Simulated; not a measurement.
# The substitutional impurity I_Cl in SrCl2 (Fm-3m) at charge +1, part 2 of 3

Wanted: the geometry of I_Cl at charge +1 in SrCl2 (Fm-3m), and the states that it brings. We take a cell of 54 host atoms with 1 Cl taken out and 1 I put in.

Plane-wave PAW DFT, PBEsol; relaxation and single points of a defect supercell at fixed charge in a uniform background.

So far. Step 2 (Relaxing the atoms, PBEsol): After 60 cycles the residual stands at 4.7e-4, against 6.2e-4 at cycle 31 and a least value of 4.7e-4. The cap of 60 cycles in the input ended the loop.

### 3. Geometry

Level of this step: plane-wave PAW DFT, PBEsol; relaxation of all atoms of a defect supercell at fixed charge in a uniform background.

Each atom starts 0.05 Å or so off its site in a random direction: a symmetric start keeps its symmetry, and would miss off-centre moves and Jahn–Teller distortions. Forces are taken at one point at (¼, ¼, ¼). The cell holds 1 electron fewer than the neutral one, with a uniform background that keeps it neutral on the whole. The electron count is odd, so at least one spin is unpaired; this run locks the moment at 1 μB.

The mend: a small smearing, so that levels that cross can share an electron.

qp1_M1.relax_smeared/input.yaml

```yaml
crystal:
  lattice:
    - [0.0, 3.45382961, 3.45382961]
    - [3.45382961, 0.0, 3.45382961]
    - [3.45382961, 3.45382961, 0.0]
  atoms:
    - { symbol: Sr, position: [0.0, 0.0, 0.0] }
    - { symbol: Cl, position: [0.75, 0.75, 0.75] }
    - { symbol: Cl, position: [0.25, 0.25, 0.25] }
  supercell: [2, 3, 3]
  defects: [{ substitution: { at: 41, symbol: I } }]
total_charge: 1
basis:
  ecutwfc: 420
  xc_grid: 2
hamiltonian:
  xc: pbesol
kpoints:
  mp_grid: { grid: [1, 1, 1], shift: [0.25, 0.25, 0.25] }
magnetization:
  spin_polarized: true
  initial_magnetization: 1
  spin_locking: { lock_magnetization: hard }
scf:
  occupations: { method: fermi_dirac, width: 0.01 }
  max_iter: 60
output:
  forces: true
  charged_corrections: { epsilon: 3.02, static_epsilon: 7.8 }
relax:
  f_tol: 0.02
  max_steps: 80
  random_displacement: { amplitude: 0.05, seed: 7787 }
checkpoint:
  write: "../qp1_M1.relax_smeared.run"
  compress: false
  write_wavefunctions: true
  write_every: 100000
```

On the command line:

```bash
> dft run input.yaml --threads 4 --pin off --max-ram 7536MiB --backend cpu --events-out ev --progress --plain --runs-dir out
```

Numbers of over 12 decimals in the logs are rounded to 6 here.

Output:

```text
[...]
Crystal: 54 atoms, lattice volume = 1483.219 Å³
Basis set: ecut = 420 eV, 29085 PW (Γ), exchange–correlation on 144×200×200 points (8 copies of the dense FFT grid, shifted against one another)
Bands: 275, of which v1, the nominal top of the filled ones, is band 221 counted from 1 (220 counted from 0)
Symmetry: 1 space group operations
k-points: 1
[...]
Starting moments: Σ|m| = 1 μB on 54 of 54 sites
[...]
SCF iter   1: F=—  HF=-107581.639687 eV  |F-HF|=—  |Δ(HF+E_count)|=         —  Δρ=2.31e-2 (↑2.23e-2 ↓2.31e-2)  dr2=6.17e1  dr2_m=6.33e-3  M=1.000 μB ∫|m|=1.009 μB  β_m=0.30  ethr=3.10e-3  ⟨swp⟩=12.0  Hψ=3688  notcnv=0  defer=10
[...]
spin=Collinear: Kerker preconditioning applied to the charge; magnetization (m = ρ↑ − ρ↓) channel mixes plain (no charge-response kernel on spin).
SCF iter   2: F=—  HF=-107571.176632 eV  |F-HF|=—  |Δ(HF+E_count)|=    1.05e1  Δρ=1.60e-2 (↑1.54e-2 ↓1.60e-2)  dr2=3.39e1  dr2_m=3.40e-3  M=1.000 μB ∫|m|=1.017 μB  β_m=0.65  ethr=3.10e-3  ⟨swp⟩=4.0  Hψ=1046  notcnv=0  defer=98
[...]
SCF iter  15: F=-107557.257777 eV  HF=-107557.257777 eV  |F-HF|=9.90e-9  |Δ(HF+E_count)|=   4.56e-7  Δρ=2.72e-6 (↑1.78e-6 ↓2.72e-6)  dr2=1.45e-6  dr2_m=1.57e-8  M=1.000 μB ∫|m|=1.039 μB  ethr=1.73e-9  ⟨swp⟩=3.5  Hψ=1441  notcnv=0
SCF 1 converged in 15 iterations: F = -107557.257777 eV  dr2 = 1.45e-6
[...]
relax step   1: F+E_penalty+E_count = -107557.25777735 eV  Δ(F+E_penalty+E_count) = +0.000e0 eV  max|allowed force component| = 1.056e0 eV/Å  Δτ_max = 0.0000 Å  (15 SCF iters, dr2 threshold 1.00e-5 eV, accepted)
[... the SCF cycles and remarks between the steps are left out from here to the last step ...]
relax step   2: F+E_penalty+E_count = -107557.92514518 eV  Δ(F+E_penalty+E_count) = -6.674e-1 eV  max|allowed force component| = 3.286e-1 eV/Å  Δτ_max = 0.1949 Å  (12 SCF iters, dr2 threshold 6.97e-5 eV, accepted)
relax step   3: F+E_penalty+E_count = -107558.10409592 eV  Δ(F+E_penalty+E_count) = -1.790e-1 eV  max|allowed force component| = 1.019e-1 eV/Å  Δτ_max = 0.1462 Å  (11 SCF iters, dr2 threshold 6.75e-6 eV, accepted)
relax step   4: F+E_penalty+E_count = -107558.13275055 eV  Δ(F+E_penalty+E_count) = -2.865e-2 eV  max|allowed force component| = 1.653e-1 eV/Å  Δτ_max = 0.0439 Å  (11 SCF iters, dr2 threshold 9.99e-7 eV, accepted)
relax step   5: F+E_penalty+E_count = -107558.17411652 eV  Δ(F+E_penalty+E_count) = -4.137e-2 eV  max|allowed force component| = 2.460e-1 eV/Å  Δτ_max = 0.1977 Å  (8 SCF iters, dr2 threshold 2.63e-6 eV, accepted)
relax step   6: F+E_penalty+E_count = -107558.23214977 eV  Δ(F+E_penalty+E_count) = -5.803e-2 eV  max|allowed force component| = 1.853e-1 eV/Å  Δτ_max = 0.0464 Å  (5 SCF iters, dr2 threshold 6.05e-5 eV, accepted)
relax step   7: F+E_penalty+E_count = -107558.12495049 eV  Δ(F+E_penalty+E_count) = +1.072e-1 eV  max|allowed force component| = 5.644e-1 eV/Å  Δτ_max = 0.2000 Å  (7 SCF iters, dr2 threshold 1.95e-5 eV, rejected (line search))
relax step   8: F+E_penalty+E_count = -107558.27109486 eV  Δ(F+E_penalty+E_count) = -3.895e-2 eV  max|allowed force component| = 4.786e-2 eV/Å  Δτ_max = 0.0972 Å  (8 SCF iters, accepted)
SCF iter   1: F=—  HF=-107558.274571 eV  |F-HF|=—  |Δ(HF+E_count)|=         —  Δρ=2.29e-4 (↑1.97e-4 ↓2.29e-4)  dr2=3.95e-3  dr2_m=5.01e-5  M=1.000 μB ∫|m|=1.068 μB  β_m=0.30  ethr=6.95e-6  ⟨swp⟩=8.5  Hψ=1923  notcnv=0  defer=94
[...]
SCF iter   7: F=-107558.273672 eV  HF=-107558.273672 eV  |F-HF|=1.35e-8  |Δ(HF+E_count)|=   1.48e-7  Δρ=2.67e-7 (↑2.54e-7 ↓2.67e-7)  dr2=7.23e-9  dr2_m=3.25e-11  M=1.000 μB ∫|m|=1.068 μB  ethr=1.94e-11  ⟨swp⟩=2.0  Hψ=1679  notcnv=0
SCF 9 converged in 7 iterations: F = -107558.273672 eV  dr2 = 7.23e-9
relax step   9: F+E_penalty+E_count = -107558.27367211 eV  Δ(F+E_penalty+E_count) = -2.577e-3 eV  max|allowed force component| = 1.563e-2 eV/Å  Δτ_max = 0.0113 Å  (7 SCF iters, accepted)
NSCF: frozen V_eff on 1 k-points
the band table was solved once a step of the walk had ended and its energy, with any forces and stress, was formed, with the checks that follow a solve (2518 applications of the Hamiltonian). They found nothing against the state; [...]
SCF converged after 7 iterations
Stability checked in part: among states of this total moment the steps that led to this state did not find it unstable. No probe was made; neither looks for a lower state of another moment (fixed_total_moment; see scf.lower_state_search)
Magnetization: 1.0000 μB (221.0000 up, 220.0000 down)
Absolute magnetization: 1.0646 μB (∫|ρ↑−ρ↓|, with the PAW one-centre terms)
[...]
Per-site moments (μB) at R_I (Å): [(0.000176488, 1.215188), (0.00169834, 1.174046), (6.641002837897621e-5, 1.223981), [... 51 left out ...]
Free energy (F): -107558.273672 eV
[...]
Internal energy: -107558.273672 eV  (E = F + TS)
E sigma→0 (E₀):  -107558.273672 eV
Fermi energy:    4.053567 (↑ 6.402386, ↓ 3.968185) eV
[...]
--- Forces (eV/Å), atoms counted from 1 ---
  atom   1  Sr    -0.00629126     0.00288785    -0.00045907
  atom   2  Cl    -0.00039898     0.00056339    -0.00182254
  [... 2 atoms left out ...]
  atom   5  Cl    -0.00096468     0.00004547    -0.00019036
  [... 5 atoms left out ...]
  atom  11  Cl    -0.00283737     0.00268177    -0.00208937
  [... 1 atom left out ...]
  atom  13  Sr    -0.00069067    -0.00073737    -0.00442543
  [... 15 atoms left out ...]
  atom  29  Cl    -0.00513385     0.00035873    -0.00311089
  [... 2 atoms left out ...]
  atom  32  Cl    -0.00002335    -0.00870356     0.00328144
  [... 5 atoms left out ...]
  atom  38  Cl     0.00261985    -0.00084906    -0.00309904
  [... 1 atom left out ...]
  atom  40  Sr    -0.00737415    -0.00047356     0.00061749
  [... 1 atom left out ...]
  atom  42  I     -0.00689938     0.00393435     0.00313188
  atom  43  Sr    -0.00307753    -0.00278450     0.00235555
  [... 5 atoms left out ...]
  atom  49  Sr    -0.00172433     0.01225198     0.00650024
  [... 5 atoms left out ...]
  max |Σ_I F_I| component: 1.00e-5 eV/Å
--- Charged-cell corrections in eV (Makov–Payne, q = +1.000 e, ε = 7.800) ---
  F (periodic)     = -107558.273672  (uncorrected; the corrections below are reported, never added to it)
  E_corr1          = +0.226979  (monopole, q²α_M/2εL)
  F Makov-Payne    = -107558.046693  (F + E_corr1; no measured alignment; for a localised charge, not one spread in a band: unchecked)
  no potential alignment in this run, which stands beside a crystal: run the host's input off dft write-host-input, and read the two finished runs by dft place-levels (neither reads a slab, a wire or a sheet, whose cell leaves a vacuum)
--- Band table (eV) ---
[...]
--- Relaxed structure (9 steps of the walk, 8 accepted, 0 SCFs on fresh bases) ---
  F+E_penalty+E_count = -107558.27367211 eV   max|allowed force component| = 1.563e-2 eV/Å
  atoms:
    - { symbol: Sr, position: [0.001180, -0.000513, -0.000820] }
    - { symbol: Cl, position: [0.389665, 0.242179, 0.240716] }
    [... 2 atoms left out ...]
    - { symbol: Cl, position: [0.370000, 0.248299, 0.587022] }
    [... 5 atoms left out ...]
    - { symbol: Cl, position: [0.400063, 0.566272, 0.268801] }
    [... 1 atom left out ...]
    - { symbol: Sr, position: [0.033092, 0.329929, 0.315537] }
    [... 15 atoms left out ...]
    - { symbol: Cl, position: [0.877236, 0.248593, 0.248389] }
    [... 2 atoms left out ...]
    - { symbol: Cl, position: [0.848173, 0.268680, 0.565192] }
    [... 5 atoms left out ...]
    - { symbol: Cl, position: [0.878273, 0.587560, 0.247269] }
    [... 1 atom left out ...]
    - { symbol: Sr, position: [0.498465, 0.317932, 0.330323] }
    [... 1 atom left out ...]
    - { symbol: I, position: [0.625163, 0.417596, 0.418566] }
    - { symbol: Sr, position: [0.472582, 0.330053, 0.691074] }
    [... 5 atoms left out ...]
    - { symbol: Sr, position: [0.493999, 0.690999, 0.329447] }
    [... 5 atoms left out ...]
```

The job ended after 5.9 min (4 threads of Arm Neoverse V2, shared host; peak memory 4.3 GiB).

Step by step:

```tsv
step	energy less that of the first step (eV)	largest force component (eV/Å)
1	0.0000	1.0560
2	-0.6674	0.3286
3	-0.8463	0.1019
4	-0.8750	0.1653
5	-0.9163	0.2460
6	-0.9744	0.1853
7	-0.8672	0.5644
8	-1.0133	0.0479
9	-1.0159	0.0156
```

Relaxation step 7 was tried and not accepted.

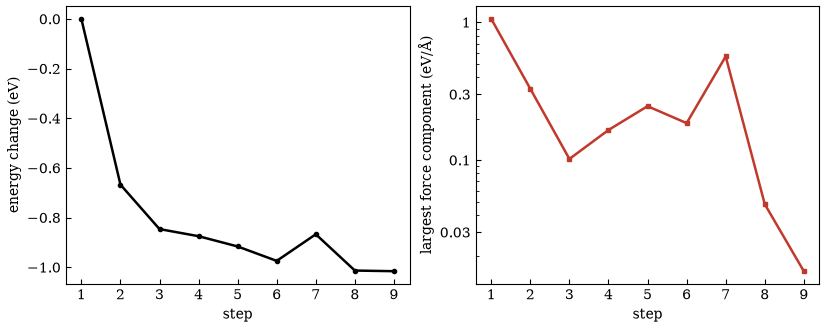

Energy and largest force along the relaxation.

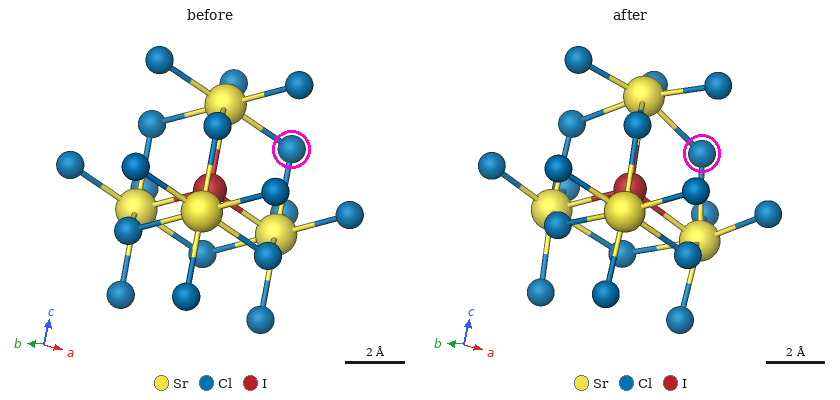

Before and after: the atoms that start within 5 Å of the centre. Cl32, which moves most, is ringed if it is among them.

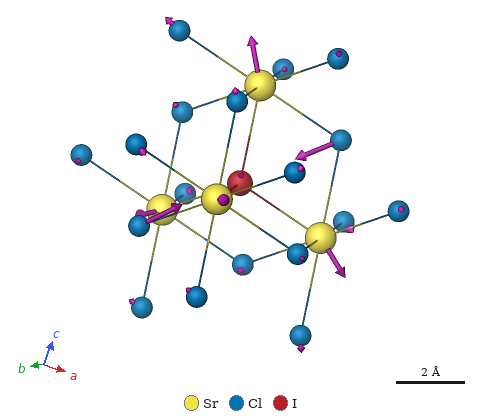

Displacements in the relaxation from the typed sites near the centre, exaggerated, the mean shift taken out; the longest in the cell stands for 0.37 Å.

The atoms that moved most (Å, from the sites as typed, ahead of the random displacement, the mean shift of all atoms taken out):

```tsv
atom	dx	dy	dz	length
Cl32	0.007	-0.373	0.001	0.373
Cl11	0.019	0.368	-0.011	0.369
Sr43	0.220	0.064	-0.230	0.325
Sr49	0.213	-0.081	0.204	0.306
Sr13	-0.218	0.045	0.186	0.290
Sr40	-0.189	-0.041	-0.177	0.263
Cl9	0.006	-0.193	-0.032	0.196
Cl21	-0.006	0.188	0.035	0.191
```

The largest force component ends at 0.0156 eV/Å, within the tolerance of 0.02 eV/Å. The energy fell by 1.02 eV, counted from the randomly displaced start.

Neighbours of I42 at the end:

```tsv
atom	distance (Å)
Cl32	3.060
Cl11	3.107
Sr13	3.258
Sr40	3.261
Sr43	3.263
Sr49	3.272
Cl14	3.475
Cl38	3.510
Cl29	3.514
Cl5	3.517
```

[end of part 2 of 3]

[Logs are printed without paths, hosts, clocks, repeated set-up lines and the standing remarks that a program may print on its own settings, such as how far it seeks lower states.]

[Hosts, paths, dates, database ids (printed as entryN), source tags and the programs' standing remarks are cut or masked in the printed files.]

[A defect's name tells the site on which it was built; relaxed atoms can leave that site.]

[For some hosts the program warned that the k-mesh of the response run may be too coarse for force constants and the static dielectric constant; such warnings are not shown here.]
